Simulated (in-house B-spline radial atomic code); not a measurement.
The Er³⁶⁺ ion in the configuration [Ar] 3d10 4s2 4p2 (open shells shared over both j by 2j + 1). Level of theory: Dirac-Hartree-Fock, average of configuration, Fermi nucleus, basis-set limit. Computed with an in-house B-spline radial code. One electron is taken from each of the shells shown in turn, and the ion is relaxed; bars are coloured by l. Wanted, and plotted below: the relaxation energy, Koopmans' value −ε less the difference of self-consistent energies, as a share of −ε.

Among the shells shown the largest bar is that of 3d3/2. 1s: −ε = 59.37 keV, relaxed 59.32 keV, relaxation 53.1 eV (0.089 %); 2s: −ε = 11.36 keV, relaxed 11.34 keV, relaxation 20.7 eV (0.18 %); 3s: −ε = 3710 eV, relaxed 3706 eV, relaxation 3.96 eV (0.11 %); 3d3/2: −ε = 2946 eV, relaxed 2941 eV, relaxation 5.48 eV (0.19 %); 3d5/2: −ε = 2902 eV, relaxed 2897 eV, relaxation 5.20 eV (0.18 %); 4s: −ε = 1712 eV, relaxed 1711 eV, relaxation 0.392 eV (0.023 %).

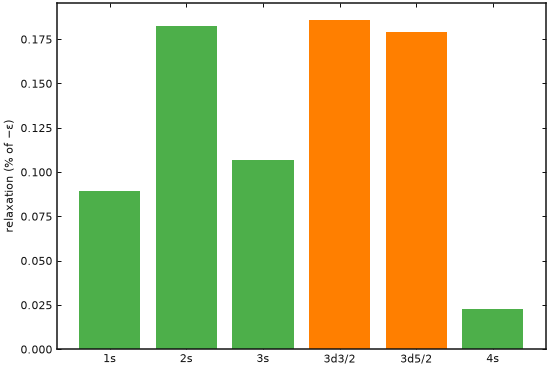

Cost: 7 timed runs behind this took 0.42 to 0.6 s of wall time each (median 0.43 s), on one thread (processor not recorded).
